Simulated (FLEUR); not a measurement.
# Fixed-spin-moment curve of Ni3Pt with FLEUR

How stiff is the moment of Ni3Pt, and are there other minima?

Main program and level: FLEUR MaX-R8.1; PBE; all-electron FLAPW, Dirac cores, scalar-relativistic bands.

## Step 1: Starting point

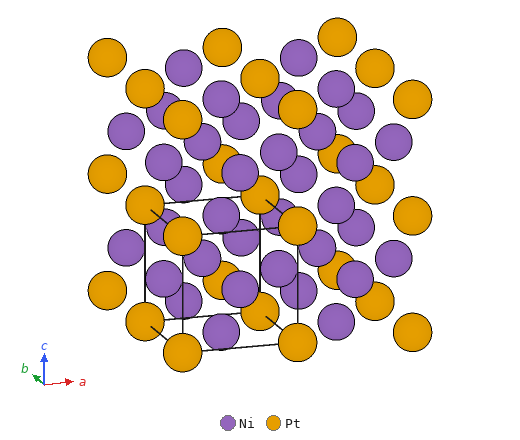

The starting structure, seen slightly off an axis (nickel purple, platinum orange). 2×2×2 cells are drawn. Some periodic images of atoms are drawn too.

Coordinates:

```xyz
4
Lattice="3.6246 0.0000 0.0000 0.0000 3.6246 0.0000 0.0000 0.0000 3.6246" Properties=species:S:1:pos:R:3 pbc="T T T"
Ni    1.8123    0.0000    1.8123
Ni    0.0000    1.8123    1.8123
Ni    1.8123    1.8123    0.0000
Pt    0.0000    0.0000    0.0000
```

The cell comes from a database of computed structures and need not be the stable phase.

## Step 2: Unconstrained state

The free run tells which range of moments is worth scanning.

inpgen writes inp.xml from crystal.txt; cutoffs, mixing, functional, smearing and local orbitals are then set in the file. The k list default-1 (kpts.xml, not shown) is a Γ-centred 10×10×10 mesh; where the ranks do not divide the number of points, some are split in two of half the weight.

inp.xml reads:

```
<?xml version="1.0" encoding="UTF-8" standalone="no"?>
<fleurInput fleurInputVersion="0.39">
   <comment>
      Ni3Pt
   </comment>
   <calculationSetup>
      <cutoffs Kmax="3.6" Gmax="10.8" GmaxXC="10.8" numbands="0"/>
      <scfLoop itmax="120" minDistance="0.00002" maxIterBroyd="15" imix="Anderson" alpha="0.05" precondParam="0.0" spinf="2.0" sdNocoIR="T"/>
      <coreElectrons ctail="T" frcor="F" kcrel="0" coretail_lmax="0"/>
      <xcFunctional name="pbe" relativisticCorrections="F"/>
      <magnetism jspins="2"/>
      <soc l_soc="F" theta="0.0" phi="0.0" spav="F"/>
      <expertModes spex="0" secvar="F"/>
      <geometryOptimization l_f="F" forcealpha="1.0" forcemix="BFGS" epsdisp="0.00001" epsforce="0.00001"/>
      <ldaU l_linMix="F" mixParam="0.05" spinf="1.0"/>
   </calculationSetup>
   <cell>
      <bzIntegration valenceElectrons="70.0" mode="hist" fermiSmearingEnergy="0.00183747">
         <kPointListSelection listName="default-1"/>
         <xi:include xmlns:xi="http://www.w3.org/2001/XInclude" href="kpts.xml"> </xi:include>
      </bzIntegration>
      <xi:include xmlns:xi="http://www.w3.org/2001/XInclude" href="sym.xml"> </xi:include>
      <bulkLattice scale="1.0">
         <bravaisMatrix>
            <row-1>    6.8494385534205611     0.0000000000000000     0.0000000000000000</row-1>
            <row-2>    0.0000000000000000     6.8494385534205611     0.0000000000000000</row-2>
            <row-3>    0.0000000000000000     0.0000000000000000     6.8494385534205611</row-3>
         </bravaisMatrix>
      </bulkLattice>
   </cell>
   <atomSpecies>
      <species name="Nickel (Ni1.000" element="Ni" atomicNumber="28">
         <mtSphere radius="2.36" gridPoints="781" logIncrement="0.016"/>
         <atomicCutoffs lmax="8" lnonsphr="6"/>
         <electronConfig flipSpins="F">
            <coreConfig>(1s1/2) (2s1/2) (2p1/2) (2p3/2)</coreConfig>
            <valenceConfig>(3s1/2) (3p1/2) (3p3/2) (4s1/2) (3d3/2) (3d5/2)</valenceConfig>
            <stateOccupation state="(3d3/2)" spinUp="1.6" spinDown="1.6"/>
            <stateOccupation state="(3d5/2)" spinUp="2.9" spinDown="1.9"/>
         </electronConfig>
         <energyParameters s="4" p="4" d="3" f="4"/>
         <lo type="SCLO" l="0" n="3" eDeriv="0"/>
         <lo type="SCLO" l="1" n="3" eDeriv="0"/>
      </species>
      <species name="Platinum (Pt)" element="Pt" atomicNumber="78">
         <mtSphere radius="2.36" gridPoints="781" logIncrement="0.017"/>
         <atomicCutoffs lmax="8" lnonsphr="6"/>
         <electronConfig flipSpins="F">
            <coreConfig>(1s1/2) (2s1/2) (2p1/2) (2p3/2) (3s1/2) (3p1/2) (3p3/2) (4s1/2) (3d3/2) (3d5/2) (4p1/2) (4p3/2) (5s1/2) (4d3/2) (4d5/2) (4f5/2) (4f7/2)</coreConfig>
            <valenceConfig>(5p1/2) (5p3/2) (6s1/2) (5d3/2) (5d5/2)</valenceConfig>
            <stateOccupation state="(6s1/2)" spinUp="0.500000" spinDown="0.500000"/>
            <stateOccupation state="(5d3/2)" spinUp="1.800000" spinDown="1.800000"/>
            <stateOccupation state="(5d5/2)" spinUp="2.700000" spinDown="2.700000"/>
         </electronConfig>
         <energyParameters s="6" p="6" d="5" f="5"/>
         <lo type="SCLO" l="1" n="5" eDeriv="0"/>
      </species>
   </atomSpecies>
   <atomGroups>
      <atomGroup species="Nickel (Ni1.000">
         <relPos label="                   1">1.000/2.000 .0000000000 1.000/2.000</relPos>
         <relPos label="                   2">.0000000000 1.000/2.000 1.000/2.000</relPos>
         <relPos label="                   3">1.000/2.000 1.000/2.000 .0000000000</relPos>
         <force calculate="T" relaxXYZ="TTT"/>
      </atomGroup>
      <atomGroup species="Platinum (Pt)">
         <relPos label="                   4">.0000000000 .0000000000 .0000000000</relPos>
         <force calculate="T" relaxXYZ="TTT"/>
      </atomGroup>
   </atomGroups>
   <output dos="F" band="F" slice="F">
      <bandDOS minEnergy="-.5*Htr" maxEnergy="0.5*Htr" sigma="0.015" storeEVData="T"/>
      <plotting iplot="0" polar="F">
         <plot TwoD="T" vec1="  1.0  0.0  0.0" vec2="  0.0  1.0  0.0" vec3="  0.0  0.0  1.0" zero="  0.0  0.0  0.0" file="plot"/>
      </plotting>
      <moessbauerParams electricFieldGradient="F" isomerShift="F" coreHyperfine="F" valenceHyperfine="F"/>
   </output>
</fleurInput>
```

crystal.txt reads:

```
Ni3Pt
&input film=F cartesian=F /
3.62456679000  0.00000000000  0.00000000000
0.00000000000  3.62456679000  0.00000000000
0.00000000000  0.00000000000  3.62456679000
1.8897261246
1.0 1.0 1.0

4
28 0.50000000000  0.00000000000  0.50000000000 : 1.000
28 0.00000000000  0.50000000000  0.50000000000 : 1.000
28 0.50000000000  0.50000000000  0.00000000000 : 1.000
78 0.00000000000  0.00000000000  0.00000000000

&kpt div1=10 div2=10 div3=10 gamma=T /
```

The run is started by

```bash
OMP_NUM_THREADS=1 inpgen -f crystal.txt > inpgen.log  # inp.xml is then edited as shown
OMP_NUM_THREADS=1 mpirun -n 4 fleur_MPI > fleur.log
```

Log:

```text
Welcome to FLEUR        (www.flapw.de)
      MaX-Release 8.1          (www.max-centre.eu)

 ========== k-point set info ==========
 Selected k-point list: default-1
 k-point list type: mesh
 10 x 10 x 10
 Number of k points: 56

 ------------Calculation Setup---------------------------
 Number of MPI-tasks      :            4
 Number of PE/node        :            4
 Number of OMP-threads    :            1
 k-points in parallel     :            4
 pe's per k-point         :            1
 No of k-point loops      :           14
 Eigenvalue solver        :       lapack
 Number of basis functions:          304
 Approximate size of matrices (H+S) per k-point:         0.001 GB
 --------------------------------------------------------
 Iteration:     1   Distance:      41.34852463 me/bohr^3
 Iteration:     2   Distance:      20.03403063 me/bohr^3
 Iteration:     3   Distance:      11.34312930 me/bohr^3
 Iteration:     4   Distance:       9.41676458 me/bohr^3
 Iteration:     5   Distance:       5.29576459 me/bohr^3
 Iteration:     6   Distance:       2.01610393 me/bohr^3
 Iteration:     7   Distance:       1.52503957 me/bohr^3
 Iteration:     8   Distance:       1.34691680 me/bohr^3
 Iteration:     9   Distance:       0.43521904 me/bohr^3
 Iteration:    10   Distance:       0.24162761 me/bohr^3
 Iteration:    11   Distance:       0.15498522 me/bohr^3
 Iteration:    12   Distance:       0.08876268 me/bohr^3
 Iteration:    13   Distance:       0.09593496 me/bohr^3
 Iteration:    14   Distance:       0.02917088 me/bohr^3
 Iteration:    15   Distance:       0.02795356 me/bohr^3
 Iteration:    16   Distance:       0.02653390 me/bohr^3
 Iteration:    17   Distance:       0.01945690 me/bohr^3
 Iteration:    18   Distance:       0.00564118 me/bohr^3
 Iteration:    19   Distance:       0.00298054 me/bohr^3
 Iteration:    20   Distance:       0.00191674 me/bohr^3
 Iteration:    21   Distance:       0.00154688 me/bohr^3
 Iteration:    22   Distance:       0.00033925 me/bohr^3
 Iteration:    23   Distance:       0.00015956 me/bohr^3
 Iteration:    24   Distance:       0.00018000 me/bohr^3
 Iteration:    25   Distance:       0.00011245 me/bohr^3
 Iteration:    26   Distance:       0.00003782 me/bohr^3
 Iteration:    27   Distance:       0.00004173 me/bohr^3
 Iteration:    28   Distance:       0.00000614 me/bohr^3

 ********************************************************************
 Run finished successfully
 Stop message:
   all done
 ********************************************************************

--- out.xml (last complete iteration) ---
<iteration numberForCurrentRun="   28" overallNumber="   28">
         [... left out ...]
         <bandgap value="0.0002655383" units="eV"/>
         <sumValenceSingleParticleEnergies value="-53.3934804072" units="Htr"/>
         <FermiEnergy value="0.3856135088" units="Htr"/>
         <valenceDensity>
            <mtCharges spin="1">
               <mtCharge atomType="1" total="9.0107102" s="1.2297323" p="3.2256525" d="4.5283176" f="0.0199576"/>
               <mtCharge atomType="2" total="7.2311244" s="0.2381047" p="3.1386031" d="3.8293163" f="0.0197669"/>
            </mtCharges>
            <mtCharges spin="2">
               <mtCharge atomType="1" total="8.2934898" s="1.2324815" p="3.2411010" d="3.7927516" f="0.0203699"/>
               <mtCharge atomType="2" total="6.8756450" s="0.2412620" p="3.1531602" d="3.4551748" f="0.0208253"/>
            </mtCharges>
            <spinDependentCharge spin="1" total="36.2095693" interstitial="1.9463142" mtSpheres="34.2632551"/>
            <spinDependentCharge spin="2" total="33.7904307" interstitial="2.0343161" mtSpheres="31.7561145"/>
            <totalCharge value="70.0000000000"/>
         </valenceDensity>
         [... left out ...]
         <allElectronCharges>
            <spinDependentCharge spin="1" total="82.2095693" interstitial="1.9473135" mtSpheres="80.2622558"/>
            <spinDependentCharge spin="2" total="79.7904307" interstitial="2.0353147" mtSpheres="77.7551160"/>
            <totalCharge value="161.9999999836"/>
         </allElectronCharges>
         <magneticMomentsInMTSpheres units="muBohr">
            <globalMagMoment atomType="1" vec="0.00000   0.00000   0.71722"/>
            <localMagMoment atomType="1" vec="0.00000   0.00000   0.71722"/>
            <globalMagMoment atomType="2" vec="0.00000   0.00000   0.35548"/>
            <localMagMoment atomType="2" vec="0.00000   0.00000   0.35548"/>
         </magneticMomentsInMTSpheres>
         <moessbauerParams unitsHFF="kG" unitsIS="e/bohr^3" unitsEFG="Htr/bohr^2">
         </moessbauerParams>
         <totalEnergy value="   -23009.2306543662" units="Htr">
            <sumOfEigenvalues value="   -13942.5256430868">
               <coreElectrons value="-13889.1321626796"/>
               <valenceElectrons value="-53.3934804072"/>
            </sumOfEigenvalues>
            <densityCoulombPotentialIntegral value="-38973.2255916793"/>
            <densityEffectivePotentialIntegral value="-39688.7588727963"/>
            <chargeDenXCDenIntegral value="-548.1564920040"/>
            <FockExchangeEnergyValence value="0.0000000000"/>
            <FockExchangeEnergyCore value="0.0000000000"/>
            <atomTypeDependentContributions atomType="1">
               <electronNucleiInteractionDifferentMTs value="5478.6017221654"/>
               <MadelungTerm value="-28.7578221651"/>
            </atomTypeDependentContributions>
            <atomTypeDependentContributions atomType="2">
               <electronNucleiInteractionDifferentMTs value="23169.5368212014"/>
               <MadelungTerm value="-43.7982307001"/>
            </atomTypeDependentContributions>
            <tkbTimesEntropy value="0.0020037781"/>
            <freeEnergy value="-23009.2326581442"/>
            <extrapolationTo0K value="-23009.2316562552"/>
         </totalEnergy>
         <densityConvergence units="me/bohr^3">
            <chargeDensity spin="1" distance="0.0000022837"/>
            <chargeDensity spin="2" distance="0.0000052486"/>
            <overallChargeDensity distance="0.0000061393"/>
            <spinDensity distance="0.0000052760"/>
         </densityConvergence>
      </iteration>
```

The job ended after 67 s (4 MPI ranks of Arm Neoverse N1, shared host; peak memory 0.21 GiB; 4.4 min of CPU time).

Spin moment in the muffin-tin sphere by atom:

```
atom  spin moment in the muffin-tin sphere (μB)
 Ni1                                      0.717
 Ni2                                      0.717
 Ni3                                      0.717
 Pt4                                      0.355
```

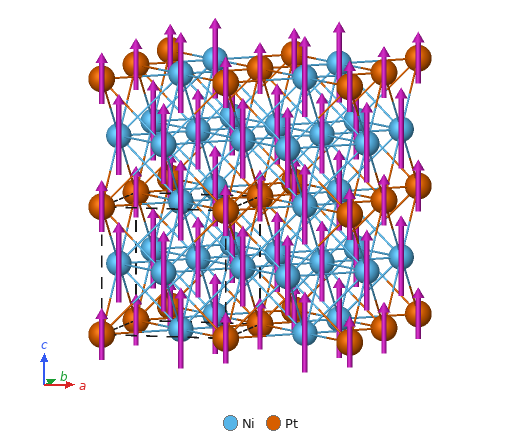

Spin moment in the muffin-tin sphere as arrows, the longest 0.717 μB. Up and down stand for the sign. Arrows give size and sign along the axis of quantisation, drawn up and down the page. 2×2×2 cells are drawn. Some periodic images of atoms are drawn too.

Read from the output:

* free energy: -626113.1171 eV
* program's band gap on this mesh (in a metal only a level spacing): 2.66e-4 eV
* magnetization: 2.419 μB
* final state: ferromagnetic

After 28 cycles the largest moment stands at 0.717 μB.

## Step 3: No spin polarisation

Changes to inp.xml since step 2:

```diff
@@ -10,3 +10,3 @@
       <xcFunctional name="pbe" relativisticCorrections="F"/>
-      <magnetism jspins="2"/>
+      <magnetism jspins="1"/>
       <soc l_soc="F" theta="0.0" phi="0.0" spav="F"/>
@@ -31,3 +31,3 @@
    <atomSpecies>
-      <species name="Nickel (Ni1.000" element="Ni" atomicNumber="28">
+      <species name="Nickel (Ni)" element="Ni" atomicNumber="28">
          <mtSphere radius="2.36" gridPoints="781" logIncrement="0.016"/>
@@ -37,4 +37,4 @@
             <valenceConfig>(3s1/2) (3p1/2) (3p3/2) (4s1/2) (3d3/2) (3d5/2)</valenceConfig>
-            <stateOccupation state="(3d3/2)" spinUp="1.6" spinDown="1.6"/>
-            <stateOccupation state="(3d5/2)" spinUp="2.9" spinDown="1.9"/>
+            <stateOccupation state="(3d3/2)" spinUp="1.600000" spinDown="1.600000"/>
+            <stateOccupation state="(3d5/2)" spinUp="2.400000" spinDown="2.400000"/>
          </electronConfig>
@@ -59,3 +59,3 @@
    <atomGroups>
-      <atomGroup species="Nickel (Ni1.000">
+      <atomGroup species="Nickel (Ni)">
          <relPos label="                   1">1.000/2.000 .0000000000 1.000/2.000</relPos>
```

crystal.txt reads:

```
Ni3Pt
&input film=F cartesian=F /
3.62456679000  0.00000000000  0.00000000000
0.00000000000  3.62456679000  0.00000000000
0.00000000000  0.00000000000  3.62456679000
1.8897261246
1.0 1.0 1.0

4
28 0.50000000000  0.00000000000  0.50000000000
28 0.00000000000  0.50000000000  0.50000000000
28 0.50000000000  0.50000000000  0.00000000000
78 0.00000000000  0.00000000000  0.00000000000

&kpt div1=10 div2=10 div3=10 gamma=T /
```

Log:

```text
[banner, memory and clock lines left out]
Welcome to FLEUR        (www.flapw.de)
      MaX-Release 8.1          (www.max-centre.eu)

 ========== k-point set info ==========
 Selected k-point list: default-1
 k-point list type: mesh
 10 x 10 x 10
 Number of k points: 56

 [... set-up left out ...]
 Iteration:     1   Distance:      44.28272514 me/bohr^3
 Iteration:     2   Distance:      21.51209706 me/bohr^3
 Iteration:     3   Distance:      13.48407603 me/bohr^3
 Iteration:     4   Distance:      12.34197541 me/bohr^3
 Iteration:     5   Distance:       7.05016500 me/bohr^3
 Iteration:     6   Distance:       5.40841523 me/bohr^3
 Iteration:     7   Distance:       2.81963795 me/bohr^3
 Iteration:     8   Distance:       1.72748663 me/bohr^3
[... lines left out ...]
 Iteration:    17   Distance:       0.00171205 me/bohr^3
 Iteration:    18   Distance:       0.00026979 me/bohr^3
 Iteration:    19   Distance:       0.00016399 me/bohr^3
 Iteration:    20   Distance:       0.00003827 me/bohr^3
 Iteration:    21   Distance:       0.00003591 me/bohr^3
 Iteration:    22   Distance:       0.00000402 me/bohr^3

 ********************************************************************
 Run finished successfully
 Stop message:
   all done
 ********************************************************************

--- out.xml (last complete iteration) ---
<iteration numberForCurrentRun="   22" overallNumber="   22">
         [... left out ...]
         <bandgap value="0.0004589220" units="eV"/>
         <sumValenceSingleParticleEnergies value="-53.2903827313" units="Htr"/>
         <FermiEnergy value="0.3818583178" units="Htr"/>
         [... left out ...]
         <totalEnergy value="   -23009.2257406195" units="Htr">
            <sumOfEigenvalues value="   -13942.7962095711">
               <coreElectrons value="-13889.5058268398"/>
               <valenceElectrons value="-53.2903827313"/>
            </sumOfEigenvalues>
         [... left out ...]
            <freeEnergy value="-23009.2287840601"/>
            <extrapolationTo0K value="-23009.2272623398"/>
         </totalEnergy>
         <densityConvergence units="me/bohr^3">
            <chargeDensity spin="1" distance="0.0000040232"/>
         </densityConvergence>
      </iteration>
```

The job ended after 29 s (4 MPI ranks; peak memory 0.19 GiB).

This step gave:

```
free energy                                                       : -626113.0117 eV
program's band gap on this mesh (in a metal only a level spacing) : 4.59e-4 eV
final state                                                       : non-magnetic (no spin polarisation)
```

Its energy lies +105.4 meV a cell from the free run's.

## Step 4: Moment fixed at 2.637 μB

Two Fermi energies hold the total moment; the run starts from the free run's density.

Changes to inp.xml since step 3:

```diff
@@ -10,3 +10,3 @@
       <xcFunctional name="pbe" relativisticCorrections="F"/>
-      <magnetism jspins="1"/>
+      <magnetism jspins="2" fixed_moment="2.637"/>
       <soc l_soc="F" theta="0.0" phi="0.0" spav="F"/>
@@ -31,3 +31,3 @@
    <atomSpecies>
-      <species name="Nickel (Ni)" element="Ni" atomicNumber="28">
+      <species name="Nickel (Ni1.000" element="Ni" atomicNumber="28">
          <mtSphere radius="2.36" gridPoints="781" logIncrement="0.016"/>
@@ -37,4 +37,4 @@
             <valenceConfig>(3s1/2) (3p1/2) (3p3/2) (4s1/2) (3d3/2) (3d5/2)</valenceConfig>
-            <stateOccupation state="(3d3/2)" spinUp="1.600000" spinDown="1.600000"/>
-            <stateOccupation state="(3d5/2)" spinUp="2.400000" spinDown="2.400000"/>
+            <stateOccupation state="(3d3/2)" spinUp="1.6" spinDown="1.6"/>
+            <stateOccupation state="(3d5/2)" spinUp="2.9" spinDown="1.9"/>
          </electronConfig>
@@ -59,3 +59,3 @@
    <atomGroups>
-      <atomGroup species="Nickel (Ni)">
+      <atomGroup species="Nickel (Ni1.000">
          <relPos label="                   1">1.000/2.000 .0000000000 1.000/2.000</relPos>
```

The run is started by

```bash
OMP_NUM_THREADS=1 mpirun -n 4 fleur_MPI > fleur.log
```

Log:

```text
[banner, memory and clock lines left out]
Welcome to FLEUR        (www.flapw.de)
      MaX-Release 8.1          (www.max-centre.eu)

 ========== k-point set info ==========
 Selected k-point list: default-1
 k-point list type: mesh
 10 x 10 x 10
 Number of k points: 56

 [... set-up left out ...]
 Iteration:     1   Distance:       2.02785811 me/bohr^3
 Iteration:     2   Distance:       1.91588513 me/bohr^3
 Iteration:     3   Distance:       1.26080377 me/bohr^3
 Iteration:     4   Distance:       0.18707268 me/bohr^3
 Iteration:     5   Distance:       0.15289378 me/bohr^3
 Iteration:     6   Distance:       0.10035154 me/bohr^3
 Iteration:     7   Distance:       0.06607373 me/bohr^3
 Iteration:     8   Distance:       0.07924796 me/bohr^3
[... lines left out ...]
 Iteration:    12   Distance:       0.00119409 me/bohr^3
 Iteration:    13   Distance:       0.00063038 me/bohr^3
 Iteration:    14   Distance:       0.00035792 me/bohr^3
 Iteration:    15   Distance:       0.00004445 me/bohr^3
 Iteration:    16   Distance:       0.00004098 me/bohr^3
 Iteration:    17   Distance:       0.00001111 me/bohr^3

 ********************************************************************
 Run finished successfully
 Stop message:
   all done
 ********************************************************************

--- out.xml (last complete iteration) ---
<iteration numberForCurrentRun="   17" overallNumber="   45">
         [... left out ...]
         <bandgap value="0.0951877729" units="eV"/>
         <sumValenceSingleParticleEnergies value="-26.6394451676" units="Htr"/>
         <bandgap value="0.0041640531" units="eV"/>
         <sumValenceSingleParticleEnergies value="-53.4239361846" units="Htr"/>
         <FermiEnergy value="0.3854294441" units="Htr"/>
         <FixedTotalMoment fermiEnergyUp="0.3895306494" fermiEnergyDown="0.3854294441" units="Htr"/>
         [... left out ...]
         <magneticMomentsInMTSpheres units="muBohr">
            <globalMagMoment atomType="1" vec="0.00000   0.00000   0.77571"/>
            <globalMagMoment atomType="2" vec="0.00000   0.00000   0.39372"/>
         </magneticMomentsInMTSpheres>
         [... left out ...]
         <totalEnergy value="   -23009.2306410213" units="Htr">
            <sumOfEigenvalues value="   -13942.5360759877">
               <coreElectrons value="-13889.1121398032"/>
               <valenceElectrons value="-53.4239361846"/>
            </sumOfEigenvalues>
         [... left out ...]
            <freeEnergy value="-23009.2325205455"/>
            <extrapolationTo0K value="-23009.2315807834"/>
         </totalEnergy>
         <densityConvergence units="me/bohr^3">
            <chargeDensity spin="1" distance="0.0000056959"/>
            <chargeDensity spin="2" distance="0.0000087607"/>
            <overallChargeDensity distance="0.0000111054"/>
            <spinDensity distance="0.0000097496"/>
         </densityConvergence>
      </iteration>
```

Wall time 41 s (4 MPI ranks); peak memory 0.21 GiB; 2.7 min of CPU time.

Read from the output:

- magnetization: 2.637 μB

Its energy lies +3.7 meV a cell from the free run's.

[end of part 1 of 2]

[Logs and program files are shortened in this print: banners, set-up blocks, solver, clock and traceback lines can be left out without a mark of their own.]

[Logs are printed without paths, hosts, clocks, repeated set-up lines and the standing remarks that a program may print on its own settings, such as how far it seeks lower states.]

[Hosts, paths, dates, database ids (printed as entryN), source tags and the programs' standing remarks are cut or masked in the printed files.]

[Where a cell is said to come from a database of computed structures, the database is the Materials Project.]
